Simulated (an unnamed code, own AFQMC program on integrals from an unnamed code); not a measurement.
# WSOF (doublet): quantum Monte Carlo beside coupled cluster as a fragment species, def2-SVP, part 2 of 2

unnamed code, Gaussian basis, and an in-house AFQMC program on its integrals; all values are calculated; def2-SVP, frozen cores.

### 8 wB97M-V (unrestricted)

Contents of in.yaml:

```yaml
crystal:
  periodic: [false, false, false]
  atoms:
    - {symbol: W, position_ang: [1.081416, 0.155030, -0.674977]}
    - {symbol: O, position_ang: [2.084887, -0.545668, 0.496324]}
    - {symbol: F, position_ang: [0.484927, -0.728533, -2.220281]}
    - {symbol: S, position_ang: [1.105070, 2.282272, -0.497706]}
basis:
  gaussian: {orbitals: def2-SVP}
magnetization: {spin_polarized: true, initial_magnetization: 1}
hamiltonian: {xc: {name: wB97M-V}}
output: {orbitals: {seedname: orbitals}}
```

Started as:

```bash
dft run in.yaml --threads 1 --pin off --events-out ev --progress --plain --max-ram 8192MiB --backend cpu
```

What it wrote, cut to the lines that bear on the results:

```text
Functional definition: wB97M-V
  name "wB97M-V"
  cite "Mardirossian & Head-Gordon, J. Chem. Phys. 144, 214110 (2016) doi:10.1063/1.4952647"
  cite "Becke, J. Chem. Phys. 107, 8554 (1997) doi:10.1063/1.475007"
  cite "Vydrov & Van Voorhis, J. Chem. Phys. 133, 244103 (2010) doi:10.1063/1.3521275"
  # Of w^i u^j: cxij and so on, Table III.
[...]
  gx(w, u) = 1 - cx + cx01*u + cx10*w
  gss(w, u) = css00 + css04*u^4 + css10*w + css20*w^2 + css43*w^4*u^3
  gos(w, u) = cos00 + cos10*w + (cos20 + cos21*u)*w^2 + (cos60 + cos61*u)*w^6
[...]
      + integral(e_c_pw_mod_opposite_spin*gos(b97_w_opposite, b97_u_opposite)) + vv10(b, c)
727 factors; integrals over basis functions are off by at most 1.1e-3 eV
170 factors; integrals over basis functions are off by at most 4.7e-4 eV
[...]
mean field -17416.19560839 eV, -640.0333834868 hartree, gradient 5.3e-5 eV, S^2 0.768972; 0 other end points of the search recorded, 0 dependent functions left out
reference -17416.19566921 eV, -640.0333857220 hartree; 24, 23 occupied and 54, 55 virtual orbitals, 727 factors
Total energy: -17416.19566921 eV, -640.0333857220 hartree
```

Run time: 18 s. Hardware: 1 thread of AMD EPYC 7R13 (Zen 3), shared host; peak memory 2.3 GiB.

From the report: ⟨S²⟩ of the determinant 0.769 (pure doublet: 0.75).

### 9 B2PLYP (unrestricted)

in.yaml, as its differences from that of step 8:

```diff
@@ -10,3 +10,3 @@
 magnetization: {spin_polarized: true, initial_magnetization: 1}
-hamiltonian: {xc: {name: wB97M-V}}
-output: {orbitals: {seedname: orbitals}}
+hamiltonian: {xc: {name: B2PLYP}}
+correlation: {electrons: outside_noble_gas}
```

The command is unchanged.

What it wrote, cut to the lines that bear on the results:

```text
Functional definition: B2PLYP
  name "B2PLYP"
  cite "Grimme, J. Chem. Phys. 124, 034108 (2006) doi:10.1063/1.2148954"
  cite "Becke, Phys. Rev. A 38, 3098 (1988) doi:10.1103/PhysRevA.38.3098"
  cite "Lee, Yang & Parr, Phys. Rev. B 37, 785 (1988) doi:10.1103/PhysRevB.37.785"
[...]
727 factors; integrals over basis functions are off by at most 1.1e-3 eV
[...]
mean field -17401.25688923 eV, -639.4843956836 hartree, gradient 6.1e-6 eV, S^2 0.811061; 3 other end points of the search recorded, 0 dependent functions left out
11 core orbitals not correlated: weight in the atoms' cores, before any rotation towards them, 0.982 or more for the frozen orbitals, at most 0.011 for the correlated occupied ones
reference -17401.25704725 eV, -639.4844014906 hartree; 13, 12 occupied and 54, 55 virtual orbitals, 727 factors
second order -25.10965923 eV of doubles, -0.00000000 eV of singles
Total energy: -17408.03665524 eV, -639.7335474890 hartree
```

Wall time 13 s (1 thread of AMD EPYC 7R13 (Zen 3), shared host); peak memory 2.3 GiB.

From the report: ⟨S²⟩ of the determinant 0.811 (pure doublet: 0.75).

### 10 Phaseless AFQMC, CISD trial on UHF

It reads the integrals that the CCSD(T) run on this determinant wrote.

Started as:

```bash
afqmc ham --method phaseless --trial cisd --walkers 4000 --populations 20 --least-time 60 --time-step 0.005 --steps-per-block 50 --equilibration-blocks 40 --max-blocks 4000 --target-error 0.0003 --factor-cut 1e-05 --start spin_pure --seed 3259 --release-times 0.24,0.48,0.8,1.2 --release-step 0.04 --release-every 5 --taylor-order 6
```

What it wrote:

```text
orbitals 67  electrons 13 12  factors 558 of 727
reference energy -638.03772073 Eh
CCSD correlation -0.67994551 Eh in 19 cycles, weight of the determinant in the CISD state 0.6751
energy of the start -638.596654 Eh
 block  time / (1/Eh)  mean weight  energy / Eh
     1     0.250  1.0012  -638.656105
     2     0.500  1.0005  -638.695664
     3     0.750  1.0001  -638.715908
     4     1.000  1.0005  -638.729234
     5     1.250  1.0003  -638.736554
     6     1.500  1.0001  -638.738473
     7     1.750  1.0000  -638.740588
     8     2.000  1.0005  -638.748901
     9     2.250  1.0006  -638.748922
    10     2.500  0.9999  -638.750687
    13     3.250  0.9998  -638.750424
    17     4.250  0.9996  -638.759839
    21     5.250  1.0000  -638.758375
    25     6.250  1.0003  -638.753782
    29     7.250  0.9995  -638.752145
    33     8.250  1.0002  -638.751532
    37     9.250  1.0000  -638.755194
    41    10.250  0.9997  -638.755808
    45    11.250  0.9997  -638.755800
    49    12.250  1.0002  -638.755891
    53    13.250  1.0000  -638.758558
    57    14.250  1.0001  -638.755352
    61    15.250  1.0005  -638.761852
    65    16.250  0.9999  -638.753647
    69    17.250  1.0006  -638.760135
    73    18.250  0.9999  -638.757921
    77    19.250  0.9994  -638.757839
    81    20.250  0.9998  -638.761123
    85    21.250  0.9996  -638.752873
    89    22.250  0.9995  -638.759255
    93    23.250  1.0001  -638.753548
    97    24.250  0.9998  -638.760129
   101    25.250  0.9999  -638.752523
   105    26.250  0.9994  -638.756485
   109    27.250  0.9996  -638.753400
   113    28.250  1.0003  -638.757966
   117    29.250  1.0004  -638.756311
   121    30.250  1.0000  -638.750052
   125    31.250  0.9999  -638.756862
   129    32.250  0.9992  -638.759190
   133    33.250  1.0004  -638.762612
   137    34.250  1.0001  -638.752716
   141    35.250  1.0002  -638.761304
   145    36.250  0.9994  -638.755240
   149    37.250  0.9996  -638.751412
   153    38.250  0.9998  -638.752862
   157    39.250  1.0003  -638.751609
   161    40.250  1.0001  -638.752223
   165    41.250  0.9996  -638.755281
   169    42.250  0.9993  -638.751810
   173    43.250  0.9994  -638.757847
   177    44.250  1.0004  -638.763277
   181    45.250  1.0000  -638.758582
   185    46.250  1.0003  -638.757271
error from the spread of 20 populations
released: time / (1/Eh)  energy / Eh  error  mean overlap
  0.24  -638.755738  0.000547  0.9953
  0.48  -638.755401  0.000610  0.9975
  0.80  -638.755905  0.000668  0.9946
  1.20  -638.756052  0.000786  0.9824
energy -638.755962 +/- 0.000452 Eh
```

Hardware: 1 × NVIDIA H100 80GB HBM3 with 2 threads of AMD EPYC 7R13 (Zen 3), shared host.

Energy -17381.4352 ± 0.0123 eV. Caveats: constraint bias not in the error; error above the target.

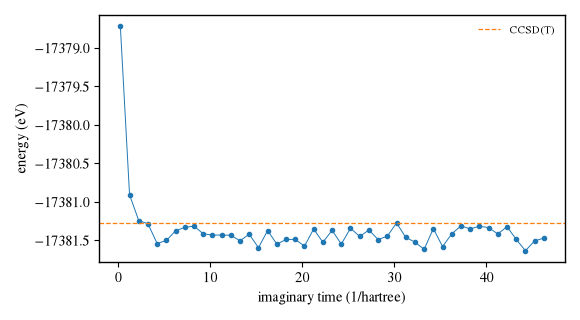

Block energies along the walk.

### 11 CCSD(T) on ROHF

in.yaml, as its differences from that of step 9:

```diff
@@ -9,4 +9,3 @@
   gaussian: {orbitals: def2-SVP}
-magnetization: {spin_polarized: true, initial_magnetization: 1}
-hamiltonian: {xc: {name: B2PLYP}}
-correlation: {electrons: outside_noble_gas}
+magnetization: {spin_polarized: false, initial_magnetization: 1}
+correlation: {method: ccsd_t, electrons: outside_noble_gas, hamiltonian_folder: ham}
```

Started as:

```bash
dft run in.yaml --threads 1 --pin off --events-out ev --progress --plain --max-ram 24576MiB --backend cuda --devices 0, --max-vram 18GiB
```

What it wrote, cut to the lines that bear on the results:

```text
Functional definition: HF
  name "HF"
  cite "Fock, Z. Phys. 61, 126 (1930) doi:10.1007/BF01340294"
  parent pbe
[...]
727 factors; integrals over basis functions are off by at most 1.1e-3 eV
[...]
mean field -17361.53343646 eV, -638.0245857200 hartree, gradient 2.9e-6 eV, S^2 0.750000; 7 other end points of the search recorded, 0 dependent functions left out
[...]
determinant -17361.53343646 eV, -638.0245857200 hartree, with singles and doubles -17380.34482466 eV, -638.7158914853 hartree
determinant -17359.65462640 eV, -637.9555407238 hartree, with singles and doubles -17378.15507465 eV, -638.6354196569 hartree
unrestricted determinant -17361.89085838 eV, -638.0377207333 hartree, S^2 1.3206
11 core orbitals not correlated: weight in the atoms' cores, before any rotation towards them, 0.976 or more for the frozen orbitals, at most 0.015 for the correlated occupied ones
reference -17361.53343646 eV, -638.0245857200 hartree; 13, 12 occupied and 54, 55 virtual orbitals, 727 factors
second order -19.50795654 eV of doubles, -0.01495723 eV of singles
cycle   1  -18.81804316 eV  change   -6.7e-3 eV  update   4.7e-3
[...]
cycle  10  -18.81765278 eV  change   -1.5e-5 eV  update   2.2e-5
perturbative correction -0.95341373 eV, -0.0350373083 hartree
Total energy: -17381.30450298 eV, -638.7511590130 hartree
```

Run time: 7.5 s. Hardware: 1 × NVIDIA H100 80GB HBM3 with 1 thread of AMD EPYC 7R13 (Zen 3), shared host; peak host memory 2.3 GiB.

From the report: correlation -19.7711 eV; T1 0.032; largest double amplitude 0.09.

This run also writes the integrals to the folder ham.

### 12 Phaseless AFQMC, CISD trial on ROHF

It reads the integrals that the CCSD(T) run on this determinant wrote.

Started as:

```bash
afqmc ham --method phaseless --trial cisd --walkers 4000 --populations 20 --least-time 60 --time-step 0.005 --steps-per-block 50 --equilibration-blocks 40 --max-blocks 4000 --target-error 0.0003 --factor-cut 1e-05 --start spin_pure --seed 3259 --release-times 0.24,0.48,0.8,1.2 --release-step 0.04 --release-every 5 --taylor-order 6
```

What it wrote:

```text
orbitals 67  electrons 13 12  factors 558 of 727
reference energy -638.02458572 Eh
CCSD correlation -0.69153579 Eh in 18 cycles, weight of the determinant in the CISD state 0.7582
energy of the start -638.716120 Eh
 block  time / (1/Eh)  mean weight  energy / Eh
     1     0.250  0.9998  -638.694054
     2     0.500  0.9997  -638.709610
     3     0.750  0.9998  -638.721225
     4     1.000  1.0002  -638.731720
     5     1.250  1.0002  -638.737680
     6     1.500  0.9999  -638.738620
     7     1.750  1.0002  -638.741054
     8     2.000  1.0004  -638.747520
     9     2.250  1.0005  -638.748308
    10     2.500  0.9999  -638.750414
    13     3.250  0.9997  -638.749854
    17     4.250  0.9995  -638.758375
    21     5.250  1.0001  -638.757667
    25     6.250  1.0003  -638.757731
    29     7.250  0.9997  -638.757850
    33     8.250  1.0002  -638.750814
    37     9.250  1.0001  -638.757341
    41    10.250  0.9997  -638.753512
    45    11.250  0.9999  -638.751597
    49    12.250  1.0003  -638.750958
    53    13.250  0.9999  -638.757104
    57    14.250  1.0002  -638.750261
    61    15.250  1.0005  -638.756970
    65    16.250  1.0000  -638.753072
    69    17.250  1.0005  -638.756343
    73    18.250  1.0001  -638.756849
    77    19.250  0.9996  -638.756618
    81    20.250  0.9997  -638.757543
    85    21.250  0.9992  -638.753196
    89    22.250  0.9995  -638.754707
    93    23.250  1.0004  -638.753984
    97    24.250  0.9997  -638.756507
   101    25.250  0.9998  -638.752969
   105    26.250  0.9997  -638.761108
   109    27.250  0.9997  -638.752735
   113    28.250  1.0003  -638.758806
   117    29.250  1.0002  -638.761448
   121    30.250  0.9999  -638.753475
   125    31.250  1.0000  -638.756026
   129    32.250  0.9994  -638.757486
   133    33.250  1.0005  -638.756446
   137    34.250  1.0000  -638.752329
   141    35.250  0.9999  -638.763344
   145    36.250  0.9994  -638.751908
   149    37.250  0.9999  -638.753049
   153    38.250  0.9994  -638.752540
   157    39.250  1.0003  -638.751227
   161    40.250  1.0001  -638.751267
   165    41.250  0.9994  -638.753465
   169    42.250  0.9995  -638.753242
   173    43.250  0.9995  -638.759397
   177    44.250  1.0004  -638.761214
   181    45.250  0.9998  -638.757082
   185    46.250  1.0005  -638.754209
   189    47.250  0.9998  -638.753158
error from the spread of 20 populations
released: time / (1/Eh)  energy / Eh  error  mean overlap
  0.24  -638.754548  0.000459  0.9982
  0.48  -638.754162  0.000653  0.9980
  0.80  -638.755756  0.000571  0.9887
  1.20  -638.754642  0.000990  0.9820
energy -638.754809 +/- 0.000521 Eh
```

Energy -17381.4038 ± 0.0142 eV. Caveats: constraint bias not in the error; error above the target.

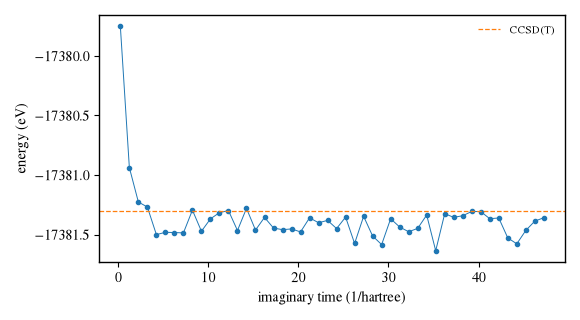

Block energies along the walk.

### 13 AFQMC on the ladder

On the UHF determinant, counted from CCSD(T) (a yardstick, not exact):

```tsv
level	energy (eV)	from CCSD(T) (meV)	statistical error (meV)
HF	-17361.8909	+19379.7	
MP2	-17380.1788	+1091.7	
CCSD	-17380.3932	+877.4	
CCSD(T)	-17381.2705	0.0	
Phaseless AFQMC, CISD trial, step 0.005, 4000 walkers	-17381.4352	-164.7	12.3
```

On the ROHF determinant, counted from CCSD(T) (a yardstick, not exact):

```tsv
level	energy (eV)	from CCSD(T) (meV)	statistical error (meV)
HF	-17361.5334	+19771.1	
MP2	-17381.0564	+248.2	
CCSD	-17380.3511	+953.4	
CCSD(T)	-17381.3045	0.0	
Phaseless AFQMC, CISD trial, step 0.005, 4000 walkers	-17381.4038	-99.3	14.2
```

The functionals' totals stand on their own zeros and serve differences with other points: PBE -17413.191 eV; r2SCAN -17419.234 eV; PBE0 -17411.844 eV; B3LYP -17421.776 eV; wB97M-V -17416.196 eV; B2PLYP -17408.037 eV.

### 14 What came out

What follows sums up all 2 parts.

```
                                        quantity              value
 Phaseless AFQMC, CISD trial on UHF from CCSD(T)  -164.7 ± 12.3 meV
Phaseless AFQMC, CISD trial on ROHF from CCSD(T)   -99.3 ± 14.2 meV
```

**Reading.** On UHF the phaseless walk with the CISD trial lies -164.7 meV from CCSD(T), 13 times its error bar. On ROHF the phaseless walk with the CISD trial lies -99.3 meV from CCSD(T), 7 times its error bar. Error bars are statistical and leave out the constraint, the time step and what remains of the start. W carries a core potential, and spin-orbit coupling is left out.
